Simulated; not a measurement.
# Magnetic state of EuSi3Rh from several starts

Does EuSi3Rh prefer parallel or opposed moments?

Main program and level: unnamed code; PBE with U = 6 eV on Eu f; plane-wave spin-polarised DFT, collinear, PAW, self-consistent single point; PAW set soft_1.

In doubt: couplings from runs with rigid moments are approximate, which bears on exchange couplings and what follows from them.

**1. The starting structure**

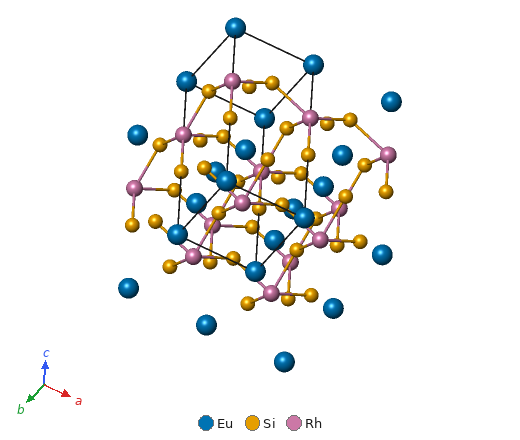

The cell as given, from a free direction (europium blue, silicon orange, rhodium pink). 2×2×1 cells are drawn. This picture shows the conventional cell, with its axes. Some periodic images of atoms are drawn too.

**2. Run 1 (ferro +)**

A self-consistent run from these starting moments shows which magnetic state they lead to.

All moments start parallel, the simplest order.

input.yaml reads:

```yaml
crystal:
  lattice:
    - [-2.10541279, 2.10541279, 4.94247854]
    - [2.10541279, -2.10541279, 4.94247854]
    - [2.10541279, 2.10541279, -4.94247854]
  atoms:
    - { symbol: Eu, position: [0.00259522, 0.00259522, 0.0], spin: 7.0 }
    - { symbol: Si, position: [0.41406473, 0.41406473, 0.0] }
    - { symbol: Si, position: [0.26334815, 0.76334815, 0.5] }
    - { symbol: Si, position: [0.76334815, 0.26334815, 0.5] }
    - { symbol: Rh, position: [0.65464475, 0.65464475, 0.0] }
magnetization:
  spin_polarized: true
kpoints:
  mp_grid: { grid: [10, 10, 10] }
hamiltonian:
  xc: pbe
  hubbard:
    sites: [{ species: Eu, l: f, u_eff: 6.0 }]
    projectors: ortho-atomic
  pseudopotentials: { kind: paw, paw: { folder: soft_1 } }
scf:
  occupations: { method: fermi_dirac, width: 0.05 }
  lower_state_search: "off"
checkpoint:
  write: ground.run
  compress: false
  write_wavefunctions: false
  write_every: 100000
```

Command:

```sh
> dft run input.yaml --threads 4 --pin off --max-ram 8192MiB --backend cpu --events-out ev --progress --plain --runs-dir out
```

Numbers of over 12 decimals in the logs are rounded to 6 here.

The log of the run:

```text
Engine: dft, x86_64-unknown-linux-gnu
Pseudopotentials: kind: paw
Pseudopotential: Eu, paw, valence charge 17, recommended cutoff 420 eV (normal), soft_1/Eu.paw
Pseudopotential: Si, paw, valence charge 4, recommended cutoff 420 eV (normal), soft_1/Si.paw
Pseudopotential: Rh, paw, valence charge 17, recommended cutoff 420 eV (normal), soft_1/Rh.paw
Functional definition: PBE
  parameter kappa = 0.804
  parameter beta = 0.066725
  exchange = pbe_x(kappa = kappa, mu = beta*pi^2/3)
  correlation = pbe_c(beta = beta)
Crystal: 5 atoms, lattice volume = 87.635 Å³
Basis set: ecut = 420 eV, 1669 PW (Γ)
Bands: 32, of which v1, the nominal top of the filled ones, is band 23 counted from 1 (22 counted from 0)
Symmetry: 8 space group operations
Space group: I4mm (ITA 107), of the structure as read, at distance tolerance 4.4e-5 Å
Magnetic group: BNS 107.227 (UNI 887), of the structure as read, at distance tolerance 4.4e-5 Å
k-points: 102 of 1000 (time reversal used)
Non-local potential: Eu, projectors of the file, l = 0: 3, l = 1: 2, l = 2: 2, l = 3: 3
Non-local potential: Si, projectors of the file, l = 0: 2, l = 1: 2, l = 2: 1
Non-local potential: Rh, projectors of the file, l = 0: 3, l = 1: 2, l = 2: 2, l = 3: 1
PAW form: soft (Blöchl's): semilocal exchange-correlation on the pseudo side does not see the compensation charge
PAW one-centre angular grid: Eu, 590 points (default); XC on 64 Gauss nodes
PAW one-centre angular grid: Si, 110 points (default); XC on 64 Gauss nodes
PAW one-centre angular grid: Rh, 590 points (default); XC on 64 Gauss nodes
Initial density: superposition of atomic densities (chi_scale 0.1, normalization cell)
Starting moments: Σ|m| = 7 μB on 1 of 5 sites
Initial wavefunctions: pseudopotential atomic-orbital guess
Functional: x = pbe(κ = 0.804, μ = 0.219515), c = pbe(β = 0.066725)
SCF iter   1: F=—  HF=-17078.954908 eV  |F-HF|=—  |Δ(HF+E_count)|=         —  Δρ=1.96e-1 (↑1.96e-1 ↓1.49e-1)  dr2=7.19e0  dr2_m=2.29e1  M=7.248 μB ∫|m|=7.490 μB  β_m=1.00  ethr=3.10e-3  ⟨swp⟩=7.2  Hψ=30144  notcnv=0
preconditioner: auto → Kerker (q_TF=auto, 2.450 Å⁻¹)  [metal: Δε(μ)=0.015 eV  Ē_g=10.124 eV  σ=0.050 eV  W_gap=0.08  n_scr=22 (ndim 8)  ℏωp=23.8 eV  f_vac=0.000  D(μ)=2.09/eV (n_scr^D=10)]
spin=Collinear: Kerker preconditioning applied to the charge; magnetization (m = ρ↑ − ρ↓) channel mixes plain (no charge-response kernel on spin).
SCF iter   2: F=—  HF=-17072.340527 eV  |F-HF|=—  |Δ(HF+E_count)|=    6.61e0  Δρ=3.22e-2 (↑3.22e-2 ↓1.83e-2)  dr2=8.59e-1  dr2_m=3.38e-1  M=7.020 μB ∫|m|=7.275 μB  β_m=1.00  ethr=3.10e-3  ⟨swp⟩=3.5  Hψ=16749  notcnv=0  defer=464
SCF iter   3: F=—  HF=-17075.158588 eV  |F-HF|=—  |Δ(HF+E_count)|=    2.82e0  Δρ=1.33e-2 (↑1.33e-2 ↓9.15e-3)  dr2=4.17e-1  dr2_m=1.28e-2  M=6.971 μB ∫|m|=7.196 μB  β_m=1.00  ethr=1.87e-3  ⟨swp⟩=2.9  Hψ=11512  notcnv=0  defer=479
SCF iter   4: F=—  HF=-17077.087771 eV  |F-HF|=—  |Δ(HF+E_count)|=    1.93e0  Δρ=1.83e-2 (↑1.83e-2 ↓2.53e-3)  dr2=2.58e-1  dr2_m=6.68e-2  M=6.859 μB ∫|m|=7.075 μB  β_m=0.30  ethr=9.05e-4  ⟨swp⟩=4.3  Hψ=13288  notcnv=0  defer=474
SCF iter   5: F=—  HF=-17078.938754 eV  |F-HF|=—  |Δ(HF+E_count)|=    1.85e0  Δρ=4.36e-3 (↑4.36e-3 ↓3.08e-3)  dr2=7.57e-3  dr2_m=8.86e-3  M=6.918 μB ∫|m|=7.132 μB  β_m=1.00  ethr=5.62e-4  ⟨swp⟩=2.7  Hψ=11957  notcnv=0  defer=425
SCF iter   6: F=—  HF=-17079.639440 eV  |F-HF|=—  |Δ(HF+E_count)|=   7.01e-1  Δρ=1.82e-3 (↑1.82e-3 ↓1.59e-3)  dr2=3.73e-3  dr2_m=8.84e-4  M=6.918 μB ∫|m|=7.131 μB  β_m=0.30  ethr=1.65e-5  ⟨swp⟩=2.5  Hψ=13741  notcnv=0  defer=422
SCF iter   7: F=—  HF=-17080.024633 eV  |F-HF|=—  |Δ(HF+E_count)|=   3.85e-1  Δρ=2.68e-3 (↑2.68e-3 ↓1.11e-3)  dr2=4.01e-3  dr2_m=2.70e-3  M=6.908 μB ∫|m|=7.120 μB  β_m=0.30  ethr=8.11e-6  ⟨swp⟩=2.6  Hψ=14535  notcnv=0  defer=407
Mixer restart at iter 7: flushing history
spin-set hold released at iteration 7 (site moments contracting): the magnetisation degrees of freedom join the quasi-Newton model from the next iteration; the mixer history was flushed
SCF iter   8: F=—  HF=-17080.161675 eV  |F-HF|=—  |Δ(HF+E_count)|=   1.37e-1  Δρ=1.21e-3 (↑1.21e-3 ↓1.18e-3)  dr2=3.55e-4  dr2_m=1.03e-3  M=6.916 μB ∫|m|=7.127 μB  β_m=0.65  ethr=8.11e-6  ⟨swp⟩=2.1  Hψ=9883  notcnv=0  defer=406
SCF iter   9: F=—  HF=-17080.304786 eV  |F-HF|=—  |Δ(HF+E_count)|=   1.43e-1  Δρ=5.88e-3 (↑5.88e-3 ↓6.05e-4)  dr2=2.72e-2  dr2_m=7.58e-3  M=6.894 μB ∫|m|=7.102 μB  β_m=0.46  ethr=7.72e-7  ⟨swp⟩=3.1  Hψ=17063  notcnv=0  defer=406
SCF iter  10: F=—  HF=-17080.296224 eV  |F-HF|=—  |Δ(HF+E_count)|=   8.56e-3  Δρ=7.53e-4 (↑7.53e-4 ↓4.55e-4)  dr2=1.34e-4  dr2_m=2.88e-4  M=6.916 μB ∫|m|=7.125 μB  β_m=0.73  ethr=7.72e-7  ⟨swp⟩=3.7  Hψ=16627  notcnv=0  defer=389
SCF iter  11: F=—  HF=-17080.296355 eV  |F-HF|=—  |Δ(HF+E_count)|=   1.31e-4  Δρ=2.71e-4 (↑2.71e-4 ↓1.61e-4)  dr2=2.83e-5  dr2_m=3.57e-5  M=6.917 μB ∫|m|=7.126 μB  β_m=0.86  ethr=2.91e-7  ⟨swp⟩=2.1  Hψ=9037  notcnv=0  defer=378
SCF iter  12: F=—  HF=-17080.296365 eV  |F-HF|=—  |Δ(HF+E_count)|=   1.08e-5  Δρ=5.65e-5 (↑5.65e-5 ↓5.00e-5)  dr2=1.25e-5  dr2_m=2.37e-7  M=6.918 μB ∫|m|=7.127 μB  β_m=0.66  ethr=6.15e-8  ⟨swp⟩=2.0  Hψ=10255  notcnv=0  defer=378
SCF iter  13: F=—  HF=-17080.296364 eV  |F-HF|=—  |Δ(HF+E_count)|=   1.73e-6  Δρ=1.00e-5 (↑8.86e-6 ↓1.00e-5)  dr2=5.19e-7  dr2_m=3.47e-9  M=6.918 μB ∫|m|=7.127 μB  β_m=0.83  ethr=2.71e-8  ⟨swp⟩=2.3  Hψ=8869  notcnv=0  defer=378
SCF iter  14: F=-17080.296364 eV  HF=-17080.296364 eV  |F-HF|=3.63e-8  |Δ(HF+E_count)|=   5.27e-8  Δρ=3.85e-6 (↑3.85e-6 ↓2.81e-6)  dr2=5.47e-8  dr2_m=6.61e-10  M=6.918 μB ∫|m|=7.128 μB  ethr=2.17e-10  ⟨swp⟩=10.9  Hψ=32517  notcnv=0
SCF 1 converged in 14 iterations: F = -17080.296364 eV  dr2 = 5.47e-8
  greatest PAW one-centre occupation: 1.000 electrons in one spin orbital (limit 2), on the Rh atom at site 4 (counted from 0), in its partial waves of l = 0
SCF converged after 14 iterations
Magnetization: 6.9181 μB (26.4591 up, 19.5409 down)
Absolute magnetization: 7.1277 μB (∫|ρ↑−ρ↓|, with the PAW one-centre terms)
Spin contamination: 0.1025 ħ² per cell (⟨S²⟩ above its minimum at these occupations)
Per-site moments (μB) at R_I (Å): [(6.830957, 1.280170), (-0.014267, 0.980976), (-0.017230, 0.975052), (-0.017230, 0.975052), (-0.022908, 0.975052)]
Free energy (F): -17080.296364 eV
Harris-Foulkes:  -17080.296364 eV  (|F-HF|=3.63e-8)
Internal energy: -17080.282503 eV  (E = F + TS)
E sigma→0 (E₀):  -17080.289433 eV
Entropy (-TS):   -0.013861 eV (-2.772 meV/atom)
Fermi energy:    12.676425 eV
--- Per-component energies (eV) ---
  E_band       = -141.470645
  E_kinetic    = 962.211999
  E_local      = -4637.039817  (includes V_loc(G=0)·N_el)
  E_nonlocal   = 1039.089324
  E_hartree    = 1865.480488
  E_xc         = -523.129267
  E_vxc        = -574.848506  (∫ρ·V_xc dr)
  E_hubbard    = 0.366297  (on-site DFT+U / exact-exchange correction)
  E_vhub       = -19.990921  (the Hubbard potential's part of the band-sum identity)
  E_paw        = -11603.628230  (= ΣΔE_a)
  E_vpaw       = -641.860448  (= ΣTr[D̂ρ^β])
  E_aug_tail   = 0.000298  (compensation charges beyond the density's cutoff)
  E_ewald      = -4183.633595
  E_smearing   = -0.013861  (= −TS)
  E_closure    = 0.000000  (closes the sum)
  Σ components = -17080.296364   (vs F -17080.296364, Δ=0.00e0)
Occupation matrices written to <dir>
```

It took 22 s on 4 threads of AMD EPYC 7B13 (Zen 3), shared host; peak memory 0.81 GiB.

In the SCF lines HF is the Harris–Foulkes energy and dr2 the Hartree energy of the density residual, in eV; the loop may stop once dr2 is under the threshold and the program's other checks hold. Hψ counts applications of the Hamiltonian.

Site moment by atom:

```
atom  site moment (μB)
 Eu1              6.83
 Si2             -0.01
 Si3             -0.02
 Si4             -0.02
 Rh5             -0.02
```

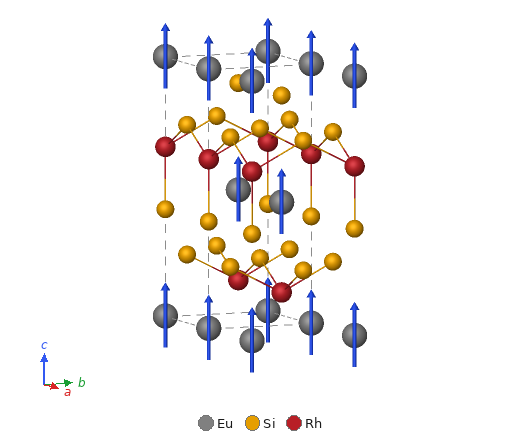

Site moment as arrows, the longest 6.83 μB. Up and down stand for the sign. Arrows give size and sign along the axis of quantisation, drawn up and down the page. 2×1×1 conventional cells are drawn. Some periodic images of atoms are drawn too.

The run ends ferromagnetic, with moments up to 6.83 μB.

**3. Run 2 (antiferro q=(0,0,1/2) +−)**

Wavevectors q are in fractions of the reciprocal vectors of the first cell as typed.

Now an order with opposed moments, at the same cutoff and smearing.

This order needs a doubled cell of 10 atoms.

input.yaml, the sections that differ from step 2:

```yaml
crystal:
  lattice:
    - [-2.10541279, 2.10541279, 4.94247854]
    - [2.10541279, -2.10541279, 4.94247854]
    - [4.21082558, 4.21082558, -9.88495708]
  atoms:
    - { symbol: Eu, position: [0.00259522, 0.00259522, 0.0], spin: 7.0 }
    - { symbol: Eu, position: [0.00259522, 0.00259522, 0.5], spin: -7.0 }
    - { symbol: Si, position: [0.41406473, 0.41406473, 0.0] }
    - { symbol: Si, position: [0.41406473, 0.41406473, 0.5] }
    - { symbol: Si, position: [0.26334815, 0.76334815, 0.25] }
    - { symbol: Si, position: [0.26334815, 0.76334815, 0.75] }
    - { symbol: Si, position: [0.76334815, 0.26334815, 0.25] }
    - { symbol: Si, position: [0.76334815, 0.26334815, 0.75] }
    - { symbol: Rh, position: [0.65464475, 0.65464475, 0.0] }
    - { symbol: Rh, position: [0.65464475, 0.65464475, 0.5] }
kpoints:
  mp_grid: { grid: [10, 10, 5] }
# magnetization, hamiltonian, scf, checkpoint: as in step 2
```

The log of the run:

```text
[...]
Crystal: 10 atoms, lattice volume = 175.271 Å³
Basis set: ecut = 420 eV, 3407 PW (Γ)
Bands: 64, of which v1, the nominal top of the filled ones, is band 46 counted from 1 (45 counted from 0)
Symmetry: 4 space group operations
[...]
k-points: 93 of 500 (time reversal used)
[...]
Starting moments: Σ|m| = 14 μB on 2 of 10 sites
Starting magnetic order: antiferromagnet; a translation exchanges its spin sublattices: spin-degenerate at every k-point
[...]
SCF iter   1: F=—  HF=-34158.041604 eV  |F-HF|=—  |Δ(HF+E_count)|=         —  Δρ=1.74e-1 (↑1.74e-1 ↓1.74e-1)  dr2=1.45e1  dr2_m=4.59e1  M=0.000 μB ∫|m|=14.945 μB  β_m=1.00  ethr=3.10e-3  ⟨swp⟩=7.2  Hψ=27400  notcnv=0  defer=100
[...]
SCF iter  16: F=-34160.594681 eV  HF=-34160.594681 eV  |F-HF|=1.91e-8  |Δ(HF+E_count)|=   3.54e-7  Δρ=1.76e-6 (↑1.76e-6 ↓1.76e-6)  dr2=6.60e-9  dr2_m=1.72e-9  M=0.000 μB ∫|m|=14.270 μB  ethr=1.09e-10  ⟨swp⟩=2.0  Hψ=17602  notcnv=0
SCF 1 converged in 16 iterations: F = -34160.594681 eV  dr2 = 6.60e-9
[...]
SCF converged after 16 iterations
Magnetization: 0.0000 μB (46.0000 up, 46.0000 down)
Absolute magnetization: 14.2726 μB (∫|ρ↑−ρ↓|, with the PAW one-centre terms)
[...]
Per-site moments (μB) at R_I (Å): [(6.840668, 1.280170), (-6.840668, 1.280170), (0.00234695, 0.980976), (-0.00234695, 0.980976), (1.6823755163475112e-17, 0.975052), (-1.947454510277969e-16, 0.975052), (-1.3122801492532557e-16, 0.975052), (-6.708168498365874e-17, 0.975052), (-0.011359, 0.975052), (0.011359, 0.975052)]
Free energy (F): -34160.594681 eV
[...]
Internal energy: -34160.565392 eV  (E = F + TS)
E sigma→0 (E₀):  -34160.580037 eV
Entropy (-TS):   -0.029289 eV (-2.929 meV/atom)
Fermi energy:    12.682444 eV
[...]
Occupation matrices written to <dir>
```

The job ended after 31 s (4 threads; peak memory 1.8 GiB).

Site moment by atom:

```csv
atom,site moment (μB)
Eu1,6.84
Eu2,-6.84
Si3,0.00
Si4,0.00
Si5,0.00
Si6,0.00
Si7,0.00
Si8,0.00
Rh9,-0.01
Rh10,0.01
```

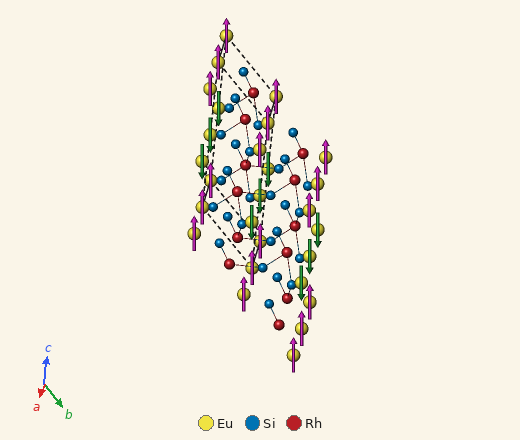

Site moment as arrows, the longest 6.84 μB. Up and down stand for the sign. Arrows give size and sign along the axis of quantisation, drawn up and down the page. The two directions have two colours. 2×2×1 cells are drawn. Some periodic images of atoms are drawn too.

The run ends antiferromagnetic, with moments up to 6.84 μB, 0.195 meV an atom below the first run in free energy.

**4. Run 3 (antiferro q=(0,1/2,0) +−)**

The density is converged from the given moments; the state reached depends on that start.

The cell is doubled to 10 atoms to hold this order.

This run holds the same structure in another cell (b 5.770 → 11.540 Å, c 11.540 → 5.770 Å).

input.yaml, the sections that differ from step 3:

```yaml
crystal:
  lattice:
    - [-2.10541279, 2.10541279, 4.94247854]
    - [4.21082558, -4.21082558, 9.88495708]
    - [2.10541279, 2.10541279, -4.94247854]
  atoms:
    - { symbol: Eu, position: [0.00259522, 0.00129761, 0.0], spin: 7.0 }
    - { symbol: Eu, position: [0.00259522, 0.50129761, 0.0], spin: -7.0 }
    - { symbol: Si, position: [0.41406473, 0.207032365, 0.0] }
    - { symbol: Si, position: [0.41406473, 0.707032365, 0.0] }
    - { symbol: Si, position: [0.26334815, 0.381674075, 0.5] }
    - { symbol: Si, position: [0.26334815, 0.881674075, 0.5] }
    - { symbol: Si, position: [0.76334815, 0.131674075, 0.5] }
    - { symbol: Si, position: [0.76334815, 0.631674075, 0.5] }
    - { symbol: Rh, position: [0.65464475, 0.327322375, 0.0] }
    - { symbol: Rh, position: [0.65464475, 0.827322375, 0.0] }
kpoints:
  mp_grid: { grid: [10, 5, 10] }
# magnetization, hamiltonian, scf, checkpoint: as in step 3
```

The log of the run:

```text
[...]
Crystal: 10 atoms, lattice volume = 175.271 Å³
Basis set: ecut = 420 eV, 3389 PW (Γ)
Bands: 64, of which v1, the nominal top of the filled ones, is band 46 counted from 1 (45 counted from 0)
Symmetry: 2 space group operations
[...]
k-points: 141 of 500 (time reversal used)
[...]
Starting moments: Σ|m| = 14 μB on 2 of 10 sites
[...]
Free energy (F): -34160.593010 eV
[...]
Internal energy: -34160.563424 eV  (E = F + TS)
E sigma→0 (E₀):  -34160.578217 eV
Entropy (-TS):   -0.029585 eV (-2.959 meV/atom)
Fermi energy:    12.680838 eV
[...]
Occupation matrices written to <dir>
[key lines of the parts left out:]
SCF converged after 16 iterations
Magnetization: 0.0000 μB (46.0000 up, 46.0000 down)
```

Run time: 54 s. Hardware: 4 threads; peak memory 2.5 GiB.

Site moment by atom:

```
atom  site moment (μB)
 Eu1              6.84
 Eu2             -6.84
 Si3              0.00
 Si4              0.00
 Si5              0.00
 Si6              0.00
 Si7              0.00
 Si8              0.00
 Rh9              0.00
Rh10              0.00
```

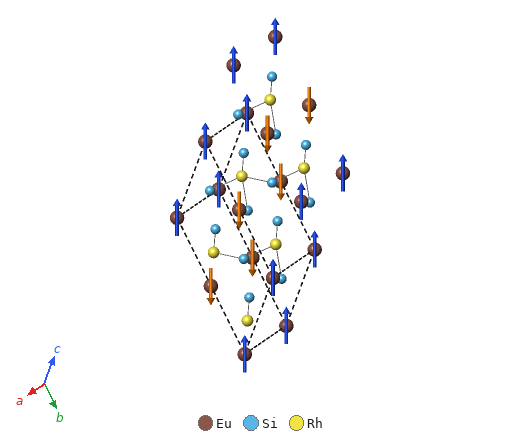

Site moment as arrows, the longest 6.84 μB. Up and down stand for the sign. Arrows give size and sign along the axis of quantisation, drawn up and down the page. The two directions have two colours. 1×1×2 cells are drawn. Some periodic images of atoms are drawn too.

The run ends antiferromagnetic, with moments up to 6.84 μB.

**5. Start 4: antiferro q=(1/2,1/2,1/2) +−**

This order needs a doubled cell of 10 atoms.

This run holds the same structure in another cell (a 5.770 → 11.540 Å, b 11.540 → 9.885 Å, c 5.770 → 4.211 Å, α 137.2 → 90.0°, β 137.2 → 68.6°, γ 62.1 → 31.1°).

input.yaml, the sections that differ from step 4:

```yaml
crystal:
  lattice:
    - [-4.21082558, 4.21082558, 9.88495708]
    - [0.0, 0.0, 9.88495708]
    - [0.0, 4.21082558, 0.0]
  atoms:
    - { symbol: Eu, position: [0.0, 0.00259522, 0.0], spin: 7.0 }
    - { symbol: Eu, position: [0.5, 0.00259522, 0.0], spin: -7.0 }
    - { symbol: Si, position: [0.0, 0.41406473, 0.0] }
    - { symbol: Si, position: [0.5, 0.41406473, 0.0] }
    - { symbol: Si, position: [0.5, 0.76334815, 0.5] }
    - { symbol: Si, position: [0.0, 0.76334815, 0.5] }
    - { symbol: Si, position: [0.0, 0.26334815, 0.5] }
    - { symbol: Si, position: [0.5, 0.26334815, 0.5] }
    - { symbol: Rh, position: [0.0, 0.65464475, 0.0] }
    - { symbol: Rh, position: [0.5, 0.65464475, 0.0] }
kpoints:
  mp_grid: { grid: [5, 10, 10] }
# magnetization, hamiltonian, scf, checkpoint: as in step 4
```

The log of the run:

```text
[...]
Free energy (F): -34160.601212 eV
[...]
Internal energy: -34160.573330 eV  (E = F + TS)
E sigma→0 (E₀):  -34160.587271 eV
Entropy (-TS):   -0.027882 eV (-2.788 meV/atom)
Fermi energy:    12.675666 eV
[...]
Occupation matrices written to <dir>
[key lines of the parts left out:]
SCF converged after 16 iterations
Magnetization: 0.0000 μB (46.0000 up, 46.0000 down)
```

Wall time 25 s (4 threads); peak memory 1.4 GiB.

The run ends antiferromagnetic, with moments up to 6.84 μB, 0.848 meV an atom below the first run in free energy.

**6. Energies of the orders**

Lowest of the starts tried; no proof of the ground state. Ranking, by row:

```csv
typed order,final state,order kept,energy over the lowest (meV an atom),energy (meV a magnetic atom),largest moment (μB),net moment (μB a cell),atoms
"antiferro q=(1/2,1/2,1/2) +-",antiferromagnetic,yes,0,0,6.836,0,10
"antiferro q=(0,0,1/2) +-",antiferromagnetic,yes,0.653,3.265,6.841,0,10
"antiferro q=(0,1/2,0) +-",antiferromagnetic,yes,0.82,4.101,6.837,0,10
ferro +,ferromagnetic,yes,0.848,4.242,6.831,6.918,5
```

**7. Do the couplings give these energies?**

Couplings from a run on the lowest state (rigid moments), the nearest shells, then any above a tenth of the largest J:

```csv
pair,distance (Å),mean J (meV),range within the shell (meV)
Eu–Eu,4.21,0.204,0
Eu–Eu,5.77,-0.0562,0
Eu–Eu,5.96,0.0455,0
Eu–Eu,8.29,-0.0864,0
Eu–Eu,8.42,0.0228,0
Eu–Eu,9.42,-0.0162,0
Eu–Eu,9.88,0.147,0
Eu–Eu,10.21,-0.0258,0
Eu–Eu,10.74,0.0222,0
```

With E = −Σ J e·e over ordered pairs, summed pair by pair out to 11.82 Å, the orders cost (meV a magnetic atom):

| typed order | self-consistent | from the couplings |
| --- | --- | --- |
| antiferro q=(1/2,1/2,1/2) +- | 0.0 | 0.0 |
| antiferro q=(0,0,1/2) +- | 3.3 | 3.7 |
| antiferro q=(0,1/2,0) +- | 4.1 | 3.8 |
| ferro + | 4.2 | 4.0 |

**8. Results**

| Quantity | Value |
| --- | --- |
| lowest state found | antiferromagnetic (typed antiferro q=(1/2,1/2,1/2) +−) |
| largest site moment in that state | 6.84 μB |
| net moment a cell in that state | 0 μB |
| next state | antiferromagnetic, 3.27 meV a magnetic atom higher |

What this shows: Of the runs that finished, the antiferromagnetic state from the start «antiferro q=(1/2,1/2,1/2) +−» lies lowest, with moments up to 6.84 μB, 3.3 meV a magnetic atom below the next, another antiferromagnetic state. The moments on Eu change by no more than 1 % between the orders, so they keep their size. The couplings rank the orders as the self-consistent runs do; the largest miss is 0.474 meV, on an order at 3.27 meV.

What this leaves open: Only free energies at a smearing of 0.05 eV are compared; with states at the Fermi level the differences shift at zero width. Only 4 distinct collinear end states were compared; further patterns, canted and longer-period orders are not in the ranking. The cell is a computed entry of a database, at its computed volume; whether it is the phase that this substance takes at low temperature was not checked, so the results belong to this structure alone. The program's own search for lower states was off in the run that this rests on. The 4f shell is half filled, so it carries no orbital moment to first order.

[Logs and program files are shortened in this print: banners, set-up blocks, solver, clock and traceback lines can be left out without a mark of their own.]

[Logs are printed without paths, hosts, clocks, repeated set-up lines and the standing remarks that a program may print on its own settings, such as how far it seeks lower states.]

[Hosts, paths, dates, database ids (printed as entryN), source tags and the programs' standing remarks are cut or masked in the printed files.]

[Where a cell is said to come from a database of computed structures, the database is the Materials Project.]
